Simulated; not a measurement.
## Band-structure calculation of Ge$_{2}$Bi$_{2}$S

Ge$_{2}$Bi$_{2}$S (I4/mmm, 5 atoms in the cell), computed with DFT PBE, scalar-relativistic, plane waves, PAW, no spin polarisation.

The structure was made by a generator, so it may or may not be a known phase.

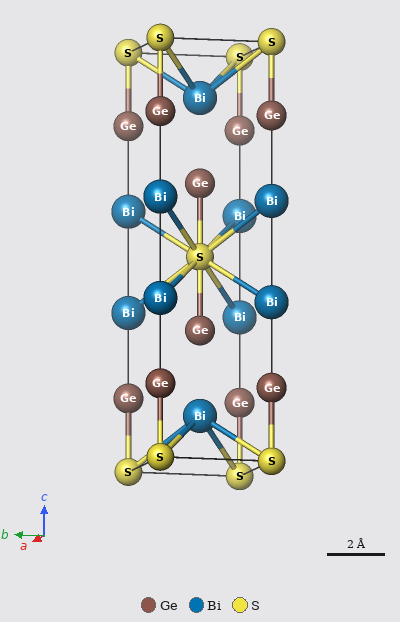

**Figure 1.** The structure as given in the input (ball-and-stick view of the cell 2 times as large as that of the calculation, set on its symmetry axes, seen at an oblique angle). An atom can appear more than once, as a periodic image.

### Results in brief

| quantity | value |
| --- | --- |
| outcome | converged |
| space group (tolerance 0.01 Å) | I4/mmm (139) |
| electrons treated | 64 |
| free energy | −34283.9506 eV |
| Fermi energy | 9.756 eV |
| gap on the k-point mesh | none (metallic) |
| pressure | 0.01 GPa |
| largest force (length of the vector) | 0.002 eV/Å |
| hardware | 1 thread of AMD EPYC (Zen 5), 16 GiB of memory available, shared host |
| wall time | 77 s |
| peak memory | 1.2 GiB |

### Notes

Spin–orbit coupling is left out, which matters for Bi.

### Input file
```yaml
crystal:
  lattice:
    - [-2.0476365818, 2.0476365818, 7.4896641393]
    - [2.0476365818, -2.0476365818, 7.4896641393]
    - [2.0476365818, 2.0476365818, -7.4896641393]
  atoms:
    - { symbol: Ge, position: [0.8246966544, 0.8246966544, 0.0] }
    - { symbol: Ge, position: [0.1753033456, 0.1753033456, 0.0] }
    - { symbol: Bi, position: [0.6208674047, 0.6208674047, 0.0] }
    - { symbol: Bi, position: [0.3791325953, 0.3791325953, 0.0] }
    - { symbol: S, position: [0.0, 0.0, 0.0] }
basis:
  ecutwfc: 420
kpoints:
  mp_grid: { grid: [12, 12, 12] }
  band_path:
    path:
      - [[0.0, 0.0, 0.0], [0.0, 0.0, 0.5], [0.25, 0.25, 0.25], [0.0, 0.5, 0.0], [0.0, 0.0, 0.0], [0.5, 0.5, -0.5], [0.2686862, 0.7313138, -0.2686862]]
      - [[-0.2686862, 0.2686862, 0.2686862], [0.0, 0.0, 0.0]]
      - [[0.0, 0.0, 0.5], [-0.03737241, 0.03737241, 0.5]]
      - [[0.5, 0.5, -0.03737241], [0.5, 0.5, -0.5]]
    npoints: 14
hamiltonian:
  xc: pbe
scf:
  occupations: { method: gaussian, width: 0.1 }
  n_extra_bands: 12
output:
  forces: true
  stress: true
  eigenvalues: true
  populations: true
  dos: { projected: true, de: 0.02, nscf_kmesh: { grid: [15, 15, 15] } }
  bader: true
  write_density: true
  write_potential: true
  elf: true
  volumetric_format: npy
```

Command:
```bash
dft run input.yaml --threads 1 --pin off --max-ram 2560MiB --backend cpu --events-out ev --progress --plain --runs-dir out
```

### What the program printed
```
basis.fft_grid_basis auto: the FFT boxes are laid along the combinations [[1, -1, 0], [0, 1, 0], [1, 0, 1]] of the cell's own vectors, 5.792, 8.030 and 4.095 Å long. The dense box has 40×54×30 points. Along the cell's own vectors, as sized, it would have 54×54×54, 2.43 times as many. Of the 16 symmetry operations that the crystal satisfies within crystal.symmetry.tolerance (time reversal apart; of a slab, those that keep its plane) the dense box along the cell's own vectors carries 16, and the one as laid loses 14 of those. basis.fft_grid_basis: typed keeps the cell's own vectors: state it where this run's energies or levels are differenced outside the engine with another run's, or held beside a run that keeps those vectors. Those combinations have planes normal to reciprocal vector 3, as the cell's own vectors have. Each planar average written beside output.write_density, output.write_potential has a row for each plane of the box: 30. The volumetric files lie along those combinations, not along the cell's own vectors: a cube or XSF file states them, and fields.json those of NumPy files.
scf.n_extra_bands = 12 over 32 filled bands (N_el = 64.0): the run solves 44 bands
Engine: dft, x86_64-unknown-linux-gnu
Pseudopotentials: kind: paw
Pseudopotential: Ge, paw, valence charge 14, recommended cutoff 420 eV (normal), Ge.paw
Pseudopotential: Bi, paw, valence charge 15, recommended cutoff 420 eV (normal), Bi.paw
Pseudopotential: S, paw, valence charge 6, recommended cutoff 420 eV (normal), S.paw
Functional definition: PBE
  parameter kappa = 0.804
  parameter beta = 0.06672455060314922
  exchange = pbe_x(kappa = kappa, mu = beta*pi^2/3)
  correlation = pbe_c(beta = beta)
Crystal: 5 atoms, lattice volume = 125.611 Å³
Basis set: ecut = 420 eV, 2477 PW (Γ), FFT grids on a1−a2, a2, a1+a3, exchange–correlation on 80×108×60 points (8 copies of the dense FFT grid, shifted against one another)
Bands: 44, of which v1, the nominal top of the filled ones, is band 32 counted from 1 (31 counted from 0)
Symmetry: 16 space group operations
Space group: I4/mmm (ITA 139), of the structure as read, at distance tolerance 5.0e-5 Å
k-points: 163 of 1728
Non-local potential: Ge, projectors of the file, l = 0: 2, l = 1: 2, l = 2: 3, l = 3: 1
Non-local potential: Bi, projectors of the file, l = 0: 2, l = 1: 2, l = 2: 2, l = 3: 2
Non-local potential: S, projectors of the file, l = 0: 2, l = 1: 2, l = 2: 2
PAW form: soft (Blöchl's): semilocal exchange-correlation on the pseudo side does not see the compensation charge
PAW one-centre angular grid: Ge, 590 points (default); XC on 64 Gauss nodes
PAW one-centre angular grid: Bi, 590 points (default); XC on 64 Gauss nodes
PAW one-centre angular grid: S, 110 points (default); XC on 64 Gauss nodes
Initial density: superposition of atomic densities (neutral atoms: chi_scale 0, normalization atom), corrected by the library's trained network
Initial wavefunctions: pseudopotential atomic-orbital guess
Functional: x = pbe(κ = 0.804, μ = 0.2195149727645171), c = pbe(β = 0.06672455060314922)
SCF iter   1: F=—  HF=-34283.954396 eV  |F-HF|=—  |Δ(HF+E_count)|=         —  Δρ=2.07e-3  dr2=1.78e-2  ethr=1.77e-3  ⟨swp⟩=7.6  Hψ=31172  notcnv=0  defer=315
preconditioner: auto → Kerker (q_TF=auto, 2.438 Å⁻¹)  [metal: Δε(μ)=0.004 eV  Ē_g=21.563 eV  σ=0.100 eV  W_gap=0.02  n_scr=32 (ndim 8)  ℏωp=26.5 eV  f_vac=0.000  D(μ)=3.17/eV (n_scr^D=20)]
SCF iter   2: F=—  HF=-34283.951296 eV  |F-HF|=—  |Δ(HF+E_count)|=   3.10e-3  Δρ=1.32e-3  dr2=6.78e-3  ethr=2.78e-5  ⟨swp⟩=2.3  Hψ=12626  notcnv=0  defer=351
SCF iter   3: F=—  HF=-34283.951041 eV  |F-HF|=—  |Δ(HF+E_count)|=   2.56e-4  Δρ=6.79e-4  dr2=1.76e-3  ethr=1.06e-5  ⟨swp⟩=2.0  Hψ=8457  notcnv=0  defer=351
SCF iter   4: F=—  HF=-34283.950584 eV  |F-HF|=—  |Δ(HF+E_count)|=   4.57e-4  Δρ=3.12e-4  dr2=3.13e-4  ethr=2.74e-6  ⟨swp⟩=2.0  Hψ=10251  notcnv=0  defer=351
SCF iter   5: F=—  HF=-34283.950554 eV  |F-HF|=—  |Δ(HF+E_count)|=   3.02e-5  Δρ=1.16e-4  dr2=5.92e-5  ethr=4.89e-7  ⟨swp⟩=2.9  Hψ=11923  notcnv=0  defer=351
SCF iter   6: F=—  HF=-34283.950587 eV  |F-HF|=—  |Δ(HF+E_count)|=   3.26e-5  Δρ=5.09e-5  dr2=5.28e-6  ethr=9.24e-8  ⟨swp⟩=2.0  Hψ=7308  notcnv=0  defer=351
SCF iter   7: F=—  HF=-34283.950587 eV  |F-HF|=—  |Δ(HF+E_count)|=   3.66e-7  Δρ=1.22e-5  dr2=4.27e-7  ethr=8.25e-9  ⟨swp⟩=2.0  Hψ=11786  notcnv=0  defer=351
SCF iter   8: F=-34283.950587 eV  HF=-34283.950587 eV  |F-HF|=1.22e-8  |Δ(HF+E_count)|=   9.82e-8  Δρ=5.32e-6  dr2=3.54e-8  ethr=1.56e-10  ⟨swp⟩=15.7  Hψ=51953  notcnv=0
SCF 1 converged in 8 iterations: F = -34283.950587 eV  dr2 = 3.54e-8
  greatest PAW one-centre occupation: 0.998 electrons in one spin orbital (limit 2), on the Ge atom at site 1 (counted from 0), in its partial waves of l = 2
```

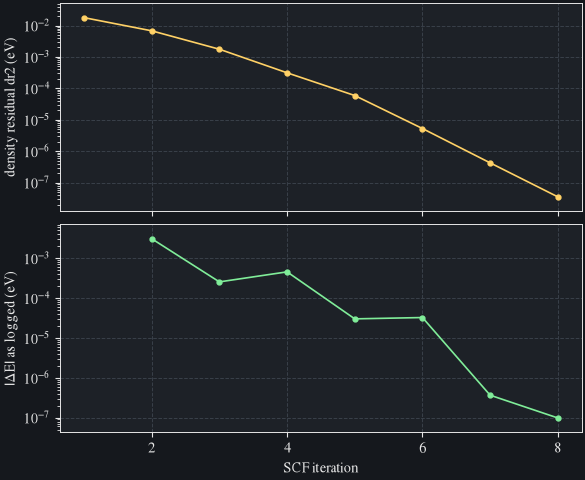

**Figure 2.** Convergence of the self-consistent field: density residual dr2 and size of the energy change against the SCF iteration. The residual falls at every step.

```
NSCF: frozen V_eff on 130 k-points
NSCF: frozen V_eff on 288 k-points
SCF converged after 8 iterations
Free energy (F): -34283.950587 eV
Harris-Foulkes:  -34283.950587 eV  (|F-HF|=1.22e-8)
Internal energy: -34283.934540 eV  (E = F + TS)
E sigma→0 (E₀):  -34283.942563 eV
Entropy (-TS):   -0.016047 eV (-3.209 meV/atom)
Fermi energy:    9.756131 eV
--- Per-component energies (eV) ---
  E_band       = -459.214701
  E_kinetic    = 927.834050
  E_local      = -7951.530323  (includes V_loc(G=0)·N_el)
  E_nonlocal   = 1980.448314
  E_hartree    = 3138.842584
  E_xc         = -549.466311
  E_vxc        = -503.000714  (∫ρ·V_xc dr)
  E_paw        = -25959.410962  (= ΣΔE_a)
  E_vpaw       = -1190.639018  (= ΣTr[D̂ρ^β])
  E_aug_tail   = -0.000236  (compensation charges beyond the density's cutoff)
  E_ewald      = -5870.651657
  E_smearing   = -0.016047  (= −TS)
  E_closure    = 0.000000  (closes the sum)
  Σ components = -34283.950587   (vs F -34283.950587, Δ=0.00e0)
--- Forces (eV/Å), atoms counted from 1 ---
  atom   1  Ge    -0.00000000     0.00000000    -0.00190028
  atom   2  Ge     0.00000000     0.00000000     0.00190028
  atom   3  Bi     0.00000000     0.00000000     0.00038032
  atom   4  Bi     0.00000000     0.00000000    -0.00038032
  atom   5  S      0.00000000    -0.00000000     0.00000000
  max |Σ_I F_I| component: 6.77e-17 eV/Å
--- Stress (GPa, compression-positive) ---
        0.008355       0.000000       0.000000
        0.000000       0.008355       0.000000
       -0.000000      -0.000000       0.027151
  P = ⅓ Tr σ = 0.0146 GPa (0.146 kbar)
--- Band table (eV; the first three rows and the last of 163) ---
  k-point 0: bands = ["-14.8705", "-14.8662", "-14.8556", "-14.8535", "-14.8535", "-14.8489", "-14.8460", "-14.8460", "-14.8403", "-14.8357", "-13.2048", "-13.1822", "-13.1809", "-13.1620", "-13.1608", "-13.1596", "-13.1596", "-13.1595", "-13.1483", "-13.1483", "-3.9414", "-1.9325", "-1.4208", "2.8800", "3.4618", "6.9807", "6.9807", "7.1854", "7.6772", "7.6772", "8.5901", "10.3196", "10.3196", "10.4028", "11.2669", "13.3922", "13.7485", "14.7974", "14.7974", "14.7981", "14.7981", "16.3787", "17.8518", "17.9436"]
  k-point 1: bands = ["-14.8702", "-14.8663", "-14.8551", "-14.8546", "-14.8537", "-14.8472", "-14.8467", "-14.8461", "-14.8394", "-14.8351", "-13.2034", "-13.1797", "-13.1784", "-13.1643", "-13.1631", "-13.1601", "-13.1600", "-13.1592", "-13.1488", "-13.1472", "-3.8484", "-1.8310", "-1.4086", "2.7132", "3.0755", "6.7904", "7.2024", "7.2981", "7.3898", "8.2017", "8.3191", "10.1503", "10.2349", "10.5227", "11.6762", "13.5102", "13.8854", "14.0951", "14.4026", "14.5577", "14.9876", "16.3898", "17.3113", "17.8966"]
  k-point 2: bands = ["-14.8695", "-14.8665", "-14.8559", "-14.8541", "-14.8528", "-14.8495", "-14.8462", "-14.8443", "-14.8371", "-14.8335", "-13.1998", "-13.1726", "-13.1716", "-13.1715", "-13.1709", "-13.1614", "-13.1607", "-13.1558", "-13.1501", "-13.1460", "-3.5827", "-1.5392", "-1.3832", "2.3487", "2.4191", "6.3262", "6.7535", "7.2016", "7.4867", "7.9824", "9.5686", "9.7923", "10.1854", "11.0594", "11.1813", "12.6039", "12.7481", "13.9801", "14.6216", "15.1728", "15.8628", "16.1745", "17.7596", "17.9225"]
  k-point 162: bands = ["-14.8713", "-14.8653", "-14.8556", "-14.8536", "-14.8536", "-14.8489", "-14.8460", "-14.8460", "-14.8403", "-14.8357", "-13.2095", "-13.1825", "-13.1806", "-13.1624", "-13.1624", "-13.1609", "-13.1595", "-13.1571", "-13.1454", "-13.1454", "-3.6941", "-2.8221", "-0.7029", "3.5429", "3.6688", "5.1314", "6.6440", "6.6440", "8.1380", "8.7749", "8.7749", "9.2830", "9.2830", "12.1410", "12.9664", "13.1587", "14.7321", "14.7321", "14.8263", "15.0179", "15.1838", "15.1838", "15.7837", "18.2644"]
--- Löwdin populations: 5 sites ---
  site symbol       q [e]
     0     Ge     14.1339
     1     Ge     14.1339
     2     Bi     14.5711
     3     Bi     14.5711
     4      S      6.3934
  spilling = 0.003072 (of n_electrons = 64.000000)
--- Bader charges: 5 sites ---
  site symbol  charge [e]  shift [e]
     0     Ge     -0.0113     0.0002
     1     Ge     -0.0113     0.0002
     2     Bi      0.4029     0.0000
     3     Bi      0.4029     0.0000
     4      S     -0.7832     0.0003
  estimated error of the sums over rays = 3.0e-4 e
```

### File bader_charges.tsv
```
# site	symbol	x_ang	y_ang	z_ang	partial_charge_e	electrons	volume_ang3	relative_density_drop	shared_charge_e	partial_wave_shift_e
# quadrature_error_electrons = 3.0e-4
0	Ge	0.0000	0.0000	12.3534	-0.01127	32.01127	22.21	-	-0.01127	0.00017
1	Ge	0.0000	0.0000	2.6259	-0.01127	32.01127	22.21	-	-0.01127	0.00017
2	Bi	0.0000	0.0000	9.3002	0.40285	82.59715	27.85	-	0.40285	0.00000
3	Bi	0.0000	0.0000	5.6792	0.40285	82.59715	27.85	-	0.40285	0.00000
4	S	0.0000	0.0000	0.0000	-0.78315	16.78315	25.49	-	-0.78315	0.00034
```

### File populations.tsv
```
# site	symbol	l	j	q
# orbitals = lowdin
# n_electrons = 64.000000
# spilling = 0.003072
0	Ge	0_4S	-	1.715149
0	Ge	1_4P	-	2.419889
0	Ge	2_3D	-	9.998883
1	Ge	0_4S	-	1.715149
1	Ge	1_4P	-	2.419889
1	Ge	2_3D	-	9.998883
2	Bi	0_6S	-	1.879055
2	Bi	1_6P	-	2.696362
2	Bi	2_5D	-	9.995651
3	Bi	0_6S	-	1.879055
3	Bi	1_6P	-	2.696362
3	Bi	2_5D	-	9.995651
4	S	0_3S	-	1.891057
4	S	1_3P	-	4.502343
```

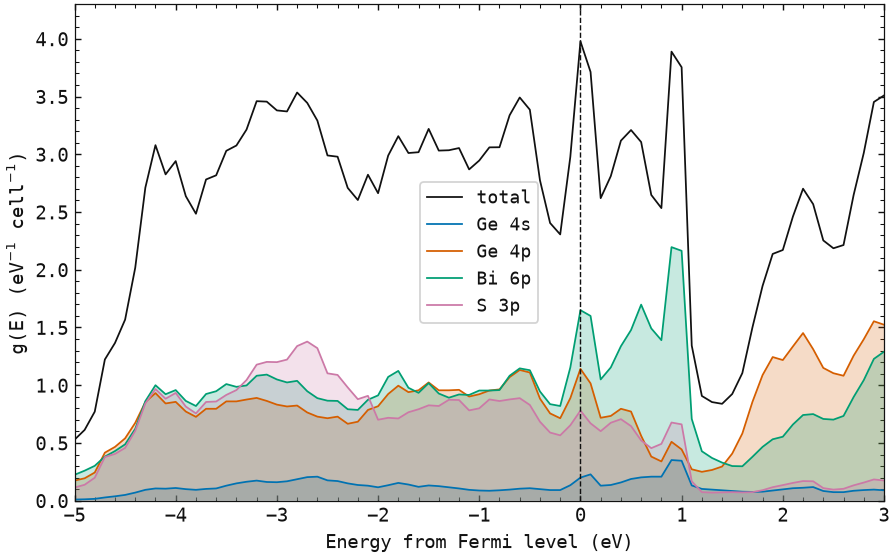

**Figure 3.** Density of states (projected on Löwdin-orthogonalised atomic shells), with energies from the Fermi level. There are states at the Fermi level: a metal at this level of theory.

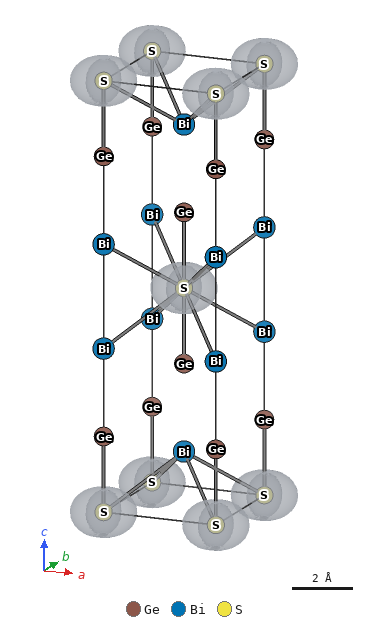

**Figure 4.** Isosurface of the electron localisation function at 0.8 (grey), seen slightly off an axis. Only the valence region is drawn (cores and ρ < 0.01 e/Å³ removed). Sticks mark near contacts. The outline is the cell set on symmetry axes. Profiles from the grid: Ge–S (2.63 Å): the ELF peaks at about 0.80 in the valence shell of S, 0.8 Å from its nucleus, and drops to about 0.35 between the two atoms. In a PAW calculation such maps are meaningful between the atoms, not at the nuclei.

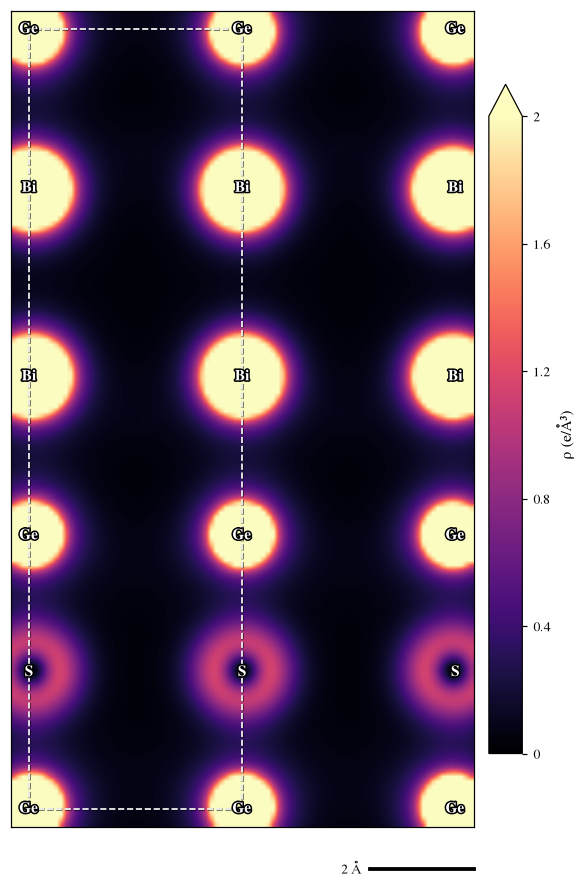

**Figure 5.** Valence pseudo-density on the (010) plane of the conventional cell. The section cuts through Ge, Bi and S sites. Ge–S (2.63 Å): ρ at the midpoint is about 0.33 e/Å³. Away from the nuclei the density in this plane falls to 0.03 e/Å³ at its lowest.
